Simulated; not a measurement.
## H_i (bond centre, by O) in NbPO5 (P4/nmm), charge +1

One charge state (+1) of a hydrogen interstitial in NbPO5 (P4/nmm), run in a cell of 84 host atoms with 1 H put in.

Calculated with an electronic-structure code; plane-wave PAW DFT, PBEsol; relaxation and single points of a defect supercell at fixed charge in a uniform background.

### 1. Set-up

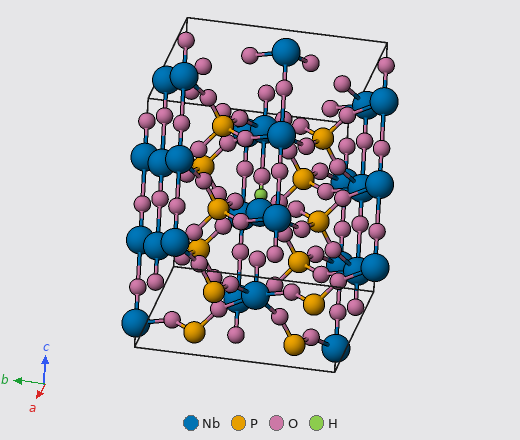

The cell as given, from a free direction (niobium blue, phosphorus orange, oxygen pink, hydrogen green). Some periodic images of atoms are drawn too.

The cell holds 85 atoms: 12 Nb, 12 P, 60 O and 1 H. Its edges and angles: a = 9.119 Å, b = 9.119 Å, c = 12.219 Å, α = 90.0°, β = 90.0°, γ = 90.0°. It derives from NbPO5 (space group P4/nmm). Nearest the centre at fractional (0.250, 0.250, 0.329): H85 at 0.00 Å, Nb3 at 0.85 Å, O41 at 0.92 Å, O11 at 2.26 Å, O19 at 2.26 Å, O17 at 2.26 Å, O9 at 2.26 Å, O13 at 3.16 Å. The cell carries charge +1.

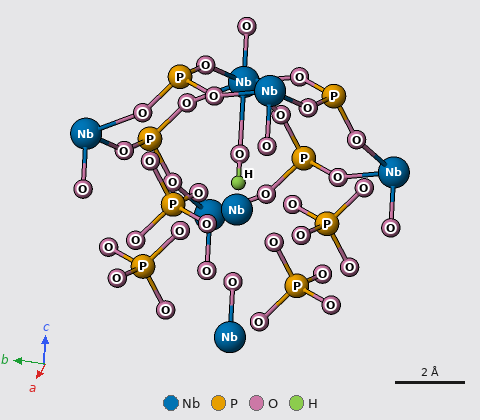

The atoms within 5 Å of the centre.

Structure file:

```xyz
85
Lattice="6.4483 6.4483 0.0000 -6.4483 6.4483 0.0000 0.0000 0.0000 12.2191" Properties=species:S:1:pos:R:3 pbc="T T T"
Nb   -3.2242    6.4483    0.9018
Nb    3.2242    6.4483    0.9018
Nb    0.0000    3.2242    3.1712
Nb    0.0000    9.6725    3.1712
P     0.0000    0.0000    2.0365
P     0.0000    6.4483    2.0365
P    -3.2242    3.2242    2.0365
P     3.2242    3.2242    2.0365
O     0.0000    5.1904    2.9175
O     0.0000   11.6387    2.9175
O     0.0000    1.2580    2.9175
O     0.0000    7.7063    2.9175
O     0.0000    3.2242    0.8671
O     0.0000    9.6725    0.8671
O    -3.2242    6.4483    3.2059
O     3.2242    6.4483    3.2059
O    -1.9662    3.2242    2.9175
O    -1.9662    9.6725    2.9175
O     1.9662    3.2242    2.9175
O     1.9662    9.6725    2.9175
O    -5.1904    6.4483    1.1555
O     1.2580    6.4483    1.1555
O    -3.2242    8.4145    1.1555
O     3.2242    8.4145    1.1555
O    -3.2242    4.4821    1.1555
O     3.2242    4.4821    1.1555
O    -1.2580    6.4483    1.1555
O     5.1904    6.4483    1.1555
Nb   -3.2242    6.4483    4.9749
Nb    3.2242    6.4483    4.9749
Nb    0.0000    3.2242    7.2443
Nb    0.0000    9.6725    7.2443
P     0.0000    0.0000    6.1096
P     0.0000    6.4483    6.1096
P    -3.2242    3.2242    6.1096
P     3.2242    3.2242    6.1096
O     0.0000    5.1904    6.9906
O     0.0000   11.6387    6.9906
O     0.0000    1.2580    6.9906
O     0.0000    7.7063    6.9906
O     0.0000    3.2242    4.9402
O     0.0000    9.6725    4.9402
O    -3.2242    6.4483    7.2789
O     3.2242    6.4483    7.2789
O    -1.9662    3.2242    6.9906
O    -1.9662    9.6725    6.9906
O     1.9662    3.2242    6.9906
O     1.9662    9.6725    6.9906
O    -5.1904    6.4483    5.2285
O     1.2580    6.4483    5.2285
O    -3.2242    8.4145    5.2285
O     3.2242    8.4145    5.2285
O    -3.2242    4.4821    5.2285
O     3.2242    4.4821    5.2285
O    -1.2580    6.4483    5.2285
O     5.1904    6.4483    5.2285
Nb   -3.2242    6.4483    9.0479
Nb    3.2242    6.4483    9.0479
Nb    0.0000    3.2242   11.3173
Nb    0.0000    9.6725   11.3173
P     0.0000    0.0000   10.1826
P     0.0000    6.4483   10.1826
P    -3.2242    3.2242   10.1826
P     3.2242    3.2242   10.1826
O     0.0000    5.1904   11.0636
O     0.0000   11.6387   11.0636
O     0.0000    1.2580   11.0636
O     0.0000    7.7063   11.0636
O     0.0000    3.2242    9.0132
O     0.0000    9.6725    9.0132
O    -3.2242    6.4483   11.3520
O     3.2242    6.4483   11.3520
O    -1.9662    3.2242   11.0636
O    -1.9662    9.6725   11.0636
O     1.9662    3.2242   11.0636
O     1.9662    9.6725   11.0636
O    -5.1904    6.4483    9.3016
O     1.2580    6.4483    9.3016
O    -3.2242    8.4145    9.3016
O     3.2242    8.4145    9.3016
O    -3.2242    4.4821    9.3016
O     3.2242    4.4821    9.3016
O    -1.2580    6.4483    9.3016
O     5.1904    6.4483    9.3016
H     0.0000    3.2242    4.0245
```

The host's dielectric constants go in as inputs: (4.22, 4.22, 4.06) for the electrons alone, (14.19, 14.19, 7.81) with the ions, from a response run on this crystal (DFPT, PBEsol) at that run's own cell.

The cell's shortest repeat is 9.1 Å.

### 2. Relaxing the atoms, PBEsol

Each atom starts 0.05 Å or so off its site in a random direction: a symmetric start keeps its symmetry, and would miss off-centre moves and Jahn–Teller distortions. Forces are taken at the zone centre alone. The cell holds 1 electron fewer than the neutral one, with a uniform background that keeps it neutral on the whole.

qp1.relax_smeared/input.yaml reads:

```yaml
crystal:
  lattice:
    - [6.44834444, 6.44834444, 0.0]
    - [-6.44834444, 6.44834444, 0.0]
    - [0.0, 0.0, 4.07303913]
  atoms:
    - { symbol: Nb, position: [0.25, 0.75, 0.22141388] }
    - { symbol: Nb, position: [0.75, 0.25, 0.22141388] }
    - { symbol: Nb, position: [0.25, 0.25, 0.77858612] }
    - { symbol: Nb, position: [0.75, 0.75, 0.77858612] }
    - { symbol: P, position: [0.0, 0.0, 0.5] }
    - { symbol: P, position: [0.5, 0.5, 0.5] }
    - { symbol: P, position: [0.0, 0.5, 0.5] }
    - { symbol: P, position: [0.5, 0.0, 0.5] }
    - { symbol: O, position: [0.40245816, 0.40245816, 0.71630464] }
    - { symbol: O, position: [0.90245816, 0.90245816, 0.71630464] }
    - { symbol: O, position: [0.09754184, 0.09754184, 0.71630464] }
    - { symbol: O, position: [0.59754184, 0.59754184, 0.71630464] }
    - { symbol: O, position: [0.25, 0.25, 0.21289883] }
    - { symbol: O, position: [0.75, 0.75, 0.21289883] }
    - { symbol: O, position: [0.25, 0.75, 0.78710117] }
    - { symbol: O, position: [0.75, 0.25, 0.78710117] }
    - { symbol: O, position: [0.09754184, 0.40245816, 0.71630464] }
    - { symbol: O, position: [0.59754184, 0.90245816, 0.71630464] }
    - { symbol: O, position: [0.40245816, 0.09754184, 0.71630464] }
    - { symbol: O, position: [0.90245816, 0.59754184, 0.71630464] }
    - { symbol: O, position: [0.09754184, 0.90245816, 0.28369536] }
    - { symbol: O, position: [0.59754184, 0.40245816, 0.28369536] }
    - { symbol: O, position: [0.40245816, 0.90245816, 0.28369536] }
    - { symbol: O, position: [0.90245816, 0.40245816, 0.28369536] }
    - { symbol: O, position: [0.09754184, 0.59754184, 0.28369536] }
    - { symbol: O, position: [0.59754184, 0.09754184, 0.28369536] }
    - { symbol: O, position: [0.40245816, 0.59754184, 0.28369536] }
    - { symbol: O, position: [0.90245816, 0.09754184, 0.28369536] }
  supercell: [1, 1, 3]
  defects: [{ interstitial: { symbol: H, position: [0.25, 0.25, 0.329359] } }]
total_charge: 1
basis:
  ecutwfc: 420
  xc_grid: 2
hamiltonian:
  xc: pbesol
kpoints:
  mp_grid: { grid: [1, 1, 1] }
scf:
  occupations: { method: fermi_dirac, width: 0.01 }
  max_iter: 80
output:
  forces: true
  charged_corrections: { epsilon: [4.22, 4.22, 4.06], static_epsilon: [14.19, 14.19, 7.81] }
relax:
  f_tol: 0.01
  max_steps: 80
  random_displacement: { amplitude: 0.05, seed: 7 }
checkpoint:
  write: "../qp1.relax_smeared.run"
  compress: false
  write_wavefunctions: true
  write_every: 100000
```

Run with:

```bash
> dft run input.yaml --threads 4 --pin off --max-ram 7536MiB --backend cpu --events-out ev --progress --plain --runs-dir out
```

Numbers of over 12 decimals in the logs are rounded to 6 here.

What it wrote:

```text
[... repeated set-up lines and file paths are left out, and long positions are rounded to six places ...]
Engine: dft, x86_64-unknown-linux-gnu
Pseudopotentials: kind: paw
Pseudopotential: Nb, paw, valence charge 13, recommended cutoff 420 eV (normal), Nb.paw
Pseudopotential: P, paw, valence charge 5, recommended cutoff 420 eV (normal), P.paw
Pseudopotential: O, paw, valence charge 6, recommended cutoff 420 eV (normal), O.paw
Pseudopotential: H, paw, valence charge 1, recommended cutoff 420 eV (normal), H.paw
Functional definition: PBEsol
  exchange = pbesol_x
  correlation = pbesol_c
Crystal: 85 atoms, lattice volume = 1016.170 Å³
Basis set: ecut = 420 eV, 19877 PW (Γ), exchange–correlation on 128×128×180 points (8 copies of the dense FFT grid, shifted against one another)
Bands: 373, of which v1, the nominal top of the filled ones, is band 288 counted from 1 (287 counted from 0)
Symmetry: 1 space group operations
k-points: 1
Non-local potential: Nb, projectors of the file, l = 0: 3, l = 1: 2, l = 2: 2, l = 3: 1
Non-local potential: P, projectors of the file, l = 0: 2, l = 1: 2, l = 2: 2
Non-local potential: O, projectors of the file, l = 0: 2, l = 1: 2, l = 2: 1
Non-local potential: H, projectors of the file, l = 0: 2, l = 1: 1
PAW form: soft (Blöchl's): semilocal exchange-correlation on the pseudo side does not see the compensation charge
PAW frozen core: Nb, regenerated for the run's functional, and the local potential with it (the file was generated under x = pbe(κ = 0.804, μ = 0.219515), c = pbe(β = 0.066725))
PAW frozen core: P, regenerated for the run's functional, and the local potential with it (the file was generated under x = pbe(κ = 0.804, μ = 0.219515), c = pbe(β = 0.066725))
PAW frozen core: O, regenerated for the run's functional, and the local potential with it (the file was generated under x = pbe(κ = 0.804, μ = 0.219515), c = pbe(β = 0.066725))
PAW one-centre angular grid: Nb, 590 points (default); XC on 64 Gauss nodes
PAW one-centre angular grid: P, 110 points (default); XC on 64 Gauss nodes
PAW one-centre angular grid: O, 110 points (default); XC on 64 Gauss nodes
PAW one-centre angular grid: H, 110 points (default); XC on 64 Gauss nodes
Initial density: superposition of atomic densities (neutral atoms scaled as one to the charged cell's electrons: chi_scale 0, normalization atom), corrected by the library's trained network
Initial wavefunctions: pseudopotential atomic-orbital guess
Functional: x = pbesol(κ = 0.804, μ = 0.123457), c = pbesol(β = 0.046)
SCF iter   1: F=—  HF=-96538.303348 eV  |F-HF|=—  |Δ(HF+E_count)|=         —  Δρ=2.82e-2  dr2=1.14e1  ethr=1.77e-3  ⟨swp⟩=8.0  Hψ=1694  notcnv=0  defer=37
preconditioner: auto → Resta (q_TF=auto, 2.482 Å⁻¹)  ε∞=4.7  [insulator: Δε(μ)=1.497 eV  Ē_g=13.357 eV  σ=0.010 eV  W_gap=1.00  n_scr=252 (ndim 8)  ℏωp=25.5 eV  f_vac=0.074  D(μ)=0.00/eV (n_scr^D=0)  ε∞_Penn≈4.7]
SCF iter   2: F=—  HF=-96536.546827 eV  |F-HF|=—  |Δ(HF+E_count)|=    1.76e0  Δρ=1.50e-2  dr2=2.25e0  ethr=1.77e-3  ⟨swp⟩=4.0  Hψ=727  notcnv=0  defer=81
SCF iter   3: F=—  HF=-96536.125617 eV  |F-HF|=—  |Δ(HF+E_count)|=   4.21e-1  Δρ=3.97e-3  dr2=2.16e-1  ethr=3.90e-4  ⟨swp⟩=4.0  Hψ=1006  notcnv=0  defer=81
SCF iter   4: F=—  HF=-96536.082567 eV  |F-HF|=—  |Δ(HF+E_count)|=   4.31e-2  Δρ=2.52e-3  dr2=7.73e-2  ethr=3.75e-5  ⟨swp⟩=6.0  Hψ=822  notcnv=0  defer=81
SCF iter   5: F=—  HF=-96536.070175 eV  |F-HF|=—  |Δ(HF+E_count)|=   1.24e-2  Δρ=9.35e-4  dr2=1.33e-2  ethr=1.34e-5  ⟨swp⟩=5.0  Hψ=578  notcnv=0  defer=81
SCF iter   6: F=—  HF=-96536.068569 eV  |F-HF|=—  |Δ(HF+E_count)|=   1.61e-3  Δρ=3.79e-4  dr2=2.01e-3  ethr=2.31e-6  ⟨swp⟩=4.0  Hψ=574  notcnv=0  defer=81
SCF iter   7: F=—  HF=-96536.071219 eV  |F-HF|=—  |Δ(HF+E_count)|=   2.65e-3  Δρ=2.45e-4  dr2=6.46e-4  ethr=3.49e-7  ⟨swp⟩=2.0  Hψ=653  notcnv=0  defer=81
SCF iter   8: F=—  HF=-96536.071200 eV  |F-HF|=—  |Δ(HF+E_count)|=   1.98e-5  Δρ=9.60e-5  dr2=9.48e-5  ethr=1.12e-7  ⟨swp⟩=2.0  Hψ=483  notcnv=0  defer=81
SCF iter   9: F=—  HF=-96536.071235 eV  |F-HF|=—  |Δ(HF+E_count)|=   3.51e-5  Δρ=5.35e-5  dr2=3.37e-5  ethr=1.65e-8  ⟨swp⟩=3.0  Hψ=626  notcnv=0  defer=81
SCF iter  10: F=—  HF=-96536.071236 eV  |F-HF|=—  |Δ(HF+E_count)|=   9.77e-7  Δρ=1.95e-5  dr2=4.19e-6  ethr=5.85e-9  ⟨swp⟩=2.0  Hψ=566  notcnv=0  defer=81
SCF iter  11: F=-96536.071238 eV  HF=-96536.071238 eV  |F-HF|=1.34e-7  |Δ(HF+E_count)|=   2.16e-6  Δρ=1.01e-5  dr2=1.21e-6  ethr=4.34e-10  ⟨swp⟩=4.0  Hψ=1099  notcnv=0
SCF 1 converged in 11 iterations: F = -96536.071238 eV  dr2 = 1.21e-6
  greatest PAW one-centre occupation: 1.003 electrons in one spin orbital (limit 2), on the Nb atom at site 2 (counted from 0), in its partial waves of l = 1
relax step   1: F+E_penalty+E_count = -96536.07123762 eV  Δ(F+E_penalty+E_count) = +0.000e0 eV  max|allowed force component| = 7.304e1 eV/Å  Δτ_max = 0.0000 Å  (11 SCF iters, dr2 threshold 2.50e-6 eV, accepted)
[... the SCF cycles and remarks between the steps are left out from here to the last step ...]
relax step   2: F+E_penalty+E_count = -96550.72836456 eV  Δ(F+E_penalty+E_count) = -1.466e1 eV  max|allowed force component| = 1.528e1 eV/Å  Δτ_max = 0.1988 Å  (8 SCF iters, dr2 threshold 1.00e-4 eV, accepted)
relax step   3: F+E_penalty+E_count = -96553.62321264 eV  Δ(F+E_penalty+E_count) = -2.895e0 eV  max|allowed force component| = 7.234e0 eV/Å  Δτ_max = 0.1231 Å  (7 SCF iters, dr2 threshold 1.00e-4 eV, accepted)
relax step   4: F+E_penalty+E_count = -96555.14562164 eV  Δ(F+E_penalty+E_count) = -1.522e0 eV  max|allowed force component| = 4.402e0 eV/Å  Δτ_max = 0.2000 Å  (7 SCF iters, dr2 threshold 1.00e-4 eV, accepted)
relax step   5: F+E_penalty+E_count = -96556.38300542 eV  Δ(F+E_penalty+E_count) = -1.237e0 eV  max|allowed force component| = 3.453e0 eV/Å  Δτ_max = 0.1978 Å  (6 SCF iters, dr2 threshold 1.00e-4 eV, accepted)
relax step   6: F+E_penalty+E_count = -96557.12228402 eV  Δ(F+E_penalty+E_count) = -7.393e-1 eV  max|allowed force component| = 3.537e0 eV/Å  Δτ_max = 0.1988 Å  (6 SCF iters, dr2 threshold 1.00e-4 eV, accepted)
relax step   7: F+E_penalty+E_count = -96557.68933476 eV  Δ(F+E_penalty+E_count) = -5.671e-1 eV  max|allowed force component| = 2.365e0 eV/Å  Δτ_max = 0.1949 Å  (6 SCF iters, dr2 threshold 1.00e-4 eV, accepted)
relax step   8: F+E_penalty+E_count = -96558.09324044 eV  Δ(F+E_penalty+E_count) = -4.039e-1 eV  max|allowed force component| = 1.424e0 eV/Å  Δτ_max = 0.1948 Å  (6 SCF iters, dr2 threshold 1.00e-4 eV, accepted)
[...]
relax step  20: F+E_penalty+E_count = -96558.65837375 eV  Δ(F+E_penalty+E_count) = -5.381e-4 eV  max|allowed force component| = 2.347e-2 eV/Å  Δτ_max = 0.0066 Å  (7 SCF iters, dr2 threshold 1.58e-7 eV, accepted)
relax step  21: F+E_penalty+E_count = -96558.65866265 eV  Δ(F+E_penalty+E_count) = -2.889e-4 eV  max|allowed force component| = 2.304e-2 eV/Å  Δτ_max = 0.0047 Å  (6 SCF iters, accepted)
relax step  22: F+E_penalty+E_count = -96558.65899851 eV  Δ(F+E_penalty+E_count) = -3.359e-4 eV  max|allowed force component| = 3.410e-2 eV/Å  Δτ_max = 0.0099 Å  (6 SCF iters, dr2 threshold 1.58e-7 eV, accepted)
relax step  23: F+E_penalty+E_count = -96558.65968735 eV  Δ(F+E_penalty+E_count) = -6.888e-4 eV  max|allowed force component| = 3.985e-2 eV/Å  Δτ_max = 0.0146 Å  (6 SCF iters, dr2 threshold 1.12e-6 eV, accepted)
relax step  24: F+E_penalty+E_count = -96558.66052228 eV  Δ(F+E_penalty+E_count) = -8.349e-4 eV  max|allowed force component| = 6.389e-2 eV/Å  Δτ_max = 0.0311 Å  (6 SCF iters, dr2 threshold 1.59e-6 eV, accepted)
relax step  25: F+E_penalty+E_count = -96558.66131027 eV  Δ(F+E_penalty+E_count) = -7.880e-4 eV  max|allowed force component| = 9.033e-2 eV/Å  Δτ_max = 0.0457 Å  (6 SCF iters, dr2 threshold 4.08e-6 eV, accepted)
relax step  26: F+E_penalty+E_count = -96558.66617278 eV  Δ(F+E_penalty+E_count) = -4.863e-3 eV  max|allowed force component| = 2.108e-1 eV/Å  Δτ_max = 0.0650 Å  (7 SCF iters, dr2 threshold 8.16e-6 eV, accepted)
relax step  27: F+E_penalty+E_count = -96558.67207682 eV  Δ(F+E_penalty+E_count) = -5.904e-3 eV  max|allowed force component| = 1.297e-1 eV/Å  Δτ_max = 0.0552 Å  (5 SCF iters, dr2 threshold 4.44e-5 eV, accepted)
relax step  28: F+E_penalty+E_count = -96558.67450282 eV  Δ(F+E_penalty+E_count) = -2.426e-3 eV  max|allowed force component| = 9.643e-2 eV/Å  Δτ_max = 0.0254 Å  (6 SCF iters, dr2 threshold 6.37e-6 eV, accepted)
relax step  29: F+E_penalty+E_count = -96558.67593985 eV  Δ(F+E_penalty+E_count) = -1.437e-3 eV  max|allowed force component| = 3.732e-2 eV/Å  Δτ_max = 0.0107 Å  (5 SCF iters, dr2 threshold 3.52e-6 eV, accepted)
relax step  30: F+E_penalty+E_count = -96558.67686084 eV  Δ(F+E_penalty+E_count) = -9.210e-4 eV  max|allowed force component| = 2.913e-2 eV/Å  Δτ_max = 0.0143 Å  (8 SCF iters, dr2 threshold 2.09e-7 eV, accepted)
relax step  31: F+E_penalty+E_count = -96558.67695497 eV  Δ(F+E_penalty+E_count) = -9.413e-5 eV  max|allowed force component| = 2.882e-2 eV/Å  Δτ_max = 0.0077 Å  (7 SCF iters, dr2 threshold 1.27e-7 eV, accepted)
relax step  32: F+E_penalty+E_count = -96558.67706905 eV  Δ(F+E_penalty+E_count) = -1.141e-4 eV  max|allowed force component| = 5.458e-3 eV/Å  Δτ_max = 0.0046 Å  (5 SCF iters, dr2 threshold 5.06e-7 eV, accepted)
iter 1 solved again at ethr=4.71e-11 eV; its pass at ethr=3.10e-3 eV (dr2=2.71e-7 eV) is discarded
SCF iter   1: F=—  HF=-96558.677441 eV  |F-HF|=—  |Δ(HF+E_count)|=         —  Δρ=5.99e-6  dr2=2.71e-7  ethr=4.71e-11  ⟨swp⟩=2.0  Hψ=1292  notcnv=0  defer=78
SCF iter   2: F=—  HF=-96558.677069 eV  |F-HF|=—  |Δ(HF+E_count)|=   3.72e-4  Δρ=3.58e-6  dr2=1.29e-7  ethr=4.70e-11  ⟨swp⟩=3.0  Hψ=696  notcnv=0  defer=78
SCF iter   3: F=-96558.677069 eV  HF=-96558.677069 eV  |F-HF|=9.60e-9  |Δ(HF+E_count)|=   3.67e-9  Δρ=1.84e-6  dr2=3.42e-8  ethr=1.74e-11  ⟨swp⟩=4.0  Hψ=905  notcnv=0
SCF 33 converged in 3 iterations: F = -96558.677069 eV  dr2 = 3.42e-8
relax step  33: F+E_penalty+E_count = -96558.67706914 eV  Δ(F+E_penalty+E_count) = -8.952e-8 eV  max|allowed force component| = 5.448e-3 eV/Å  Δτ_max = 0.0000 Å  (3 SCF iters, accepted)
NSCF: frozen V_eff on 1 k-points
the band table was solved once a step of the walk had ended and its energy, with any forces and stress, was formed, with the checks that follow a solve (1547 applications of the Hamiltonian). They found nothing against the state; [...]
SCF converged after 3 iterations
Free energy (F): -96558.677069 eV
Harris-Foulkes:  -96558.677069 eV  (|F-HF|=9.60e-9)
Internal energy: -96558.677069 eV  (E = F + TS)
E sigma→0 (E₀):  -96558.677069 eV
Fermi energy:    7.089819 eV
--- Per-component energies (eV) ---
  E_band       = -3644.269567
  E_kinetic    = 16216.195300
  E_local      = -38612.168579  (includes V_loc(G=0)·N_el)
  E_nonlocal   = 4662.952869
  E_hartree    = 13260.586525
  E_xc         = -7200.291976
  E_vxc        = -8889.154891  (∫ρ·V_xc dr)
  E_paw        = -52006.646810  (= ΣΔE_a)
  E_vpaw       = -3543.414930  (= ΣTr[D̂ρ^β])
  E_aug_tail   = 0.147440  (compensation charges beyond the density's cutoff)
  E_ewald      = -32884.386772
  E_core_change = 4.934934  (= ΣΔE_core)
  E_smearing   = -0.000000  (= −TS)
  E_closure    = 0.000000  (closes the sum)
  E_deformation_potential = 14.302971  (in the stress; not in F)
  Σ components = -96558.677069   (vs F -96558.677069, Δ=0.00e0)
--- Forces (eV/Å), atoms counted from 1 ---
  atom   1  Nb     0.00057734    -0.00060245     0.00014502
  atom   2  Nb    -0.00047937     0.00034381    -0.00032096
  atom   3  Nb     0.00213252     0.00258945     0.00178474
  [... 5 atoms left out ...]
  atom   9  O      0.00160114    -0.00051298    -0.00044694
  [... 1 atom left out ...]
  atom  11  O     -0.00010523    -0.00100501    -0.00201183
  [... 1 atom left out ...]
  atom  13  O     -0.00107701    -0.00054421     0.00066965
  [... 3 atoms left out ...]
  atom  17  O     -0.00059719     0.00061431     0.00008490
  [... 1 atom left out ...]
  atom  19  O     -0.00132884    -0.00044163     0.00046658
  [... 11 atoms left out ...]
  atom  31  Nb     0.00381728    -0.00461154    -0.00087170
  [... 5 atoms left out ...]
  atom  37  O     -0.00059885    -0.00264076    -0.00116500
  [... 3 atoms left out ...]
  atom  41  O     -0.00162464     0.00239691     0.00005163
  [... 43 atoms left out ...]
  atom  85  H      0.00013847     0.00053925    -0.00136838
  max |Σ_I F_I| component: 2.66e-5 eV/Å
--- Charged-cell corrections in eV (Makov–Payne, q = +1.000 e, ε = [14.190, 14.190, 7.810]) ---
  F (periodic)     = -96558.677069  (uncorrected; the corrections below are reported, never added to it)
  E_corr1          = +0.150655  (monopole, q²α_M/2ε̄L, of the cell on which ε is isotropic)
  F Makov-Payne    = -96558.526414  (F + E_corr1; no measured alignment; for a localised charge, not one spread in a band: unchecked)
  no potential alignment in this run, which stands beside a crystal: run the host's input off dft write-host-input, and read the two finished runs by dft place-levels (neither reads a slab, a wire or a sheet, whose cell leaves a vacuum)
--- Band table (eV) ---
  k-point 0: bands = ["-49.5640", "-49.3054", "-49.1208", "-48.9383", [... 365 left out ...] "15.7484", "15.7534", "15.7613", "15.7897"]
--- Relaxed structure (33 steps of the walk, 31 accepted, 0 SCFs on fresh bases) ---
  F+E_penalty+E_count = -96558.67706914 eV   max|allowed force component| = 5.448e-3 eV/Å
  atoms:
    - { symbol: Nb, position: [0.249542, 0.748311, 0.072249] }
    - { symbol: Nb, position: [0.749319, 0.248634, 0.072693] }
    - { symbol: Nb, position: [0.248721, 0.245693, 0.239540] }
    [... 5 atoms left out ...]
    - { symbol: O, position: [0.408773, 0.391430, 0.231114] }
    [... 1 atom left out ...]
    - { symbol: O, position: [0.091455, 0.101927, 0.238358] }
    [... 1 atom left out ...]
    - { symbol: O, position: [0.250019, 0.250466, 0.073306] }
    [... 3 atoms left out ...]
    - { symbol: O, position: [0.103908, 0.406092, 0.231776] }
    [... 1 atom left out ...]
    - { symbol: O, position: [0.392339, 0.086934, 0.237154] }
    [... 11 atoms left out ...]
    - { symbol: Nb, position: [0.249829, 0.247011, 0.596633] }
    [... 5 atoms left out ...]
    - { symbol: O, position: [0.412554, 0.389406, 0.577295] }
    [... 3 atoms left out ...]
    - { symbol: O, position: [0.257009, 0.285183, 0.397620] }
    [... 43 atoms left out ...]
    - { symbol: H, position: [0.281691, 0.391116, 0.403567] }
```

Run time: 2.2 min. Hardware: 4 threads of Intel Xeon 6975P-C (Granite Rapids), shared host; peak memory 1.5 GiB.

[end of part 1 of 2]

[Logs are printed without paths, hosts, clocks, repeated set-up lines and the standing remarks that a program may print on its own settings, such as how far it seeks lower states.]

[Hosts, paths, dates, database ids (printed as entryN), source tags and the programs' standing remarks are cut or masked in the printed files.]

[A defect's name tells the site on which it was built; relaxed atoms can leave that site.]

[For some hosts the program warned that the k-mesh of the response run may be too coarse for force constants and the static dielectric constant; such warnings are not shown here.]
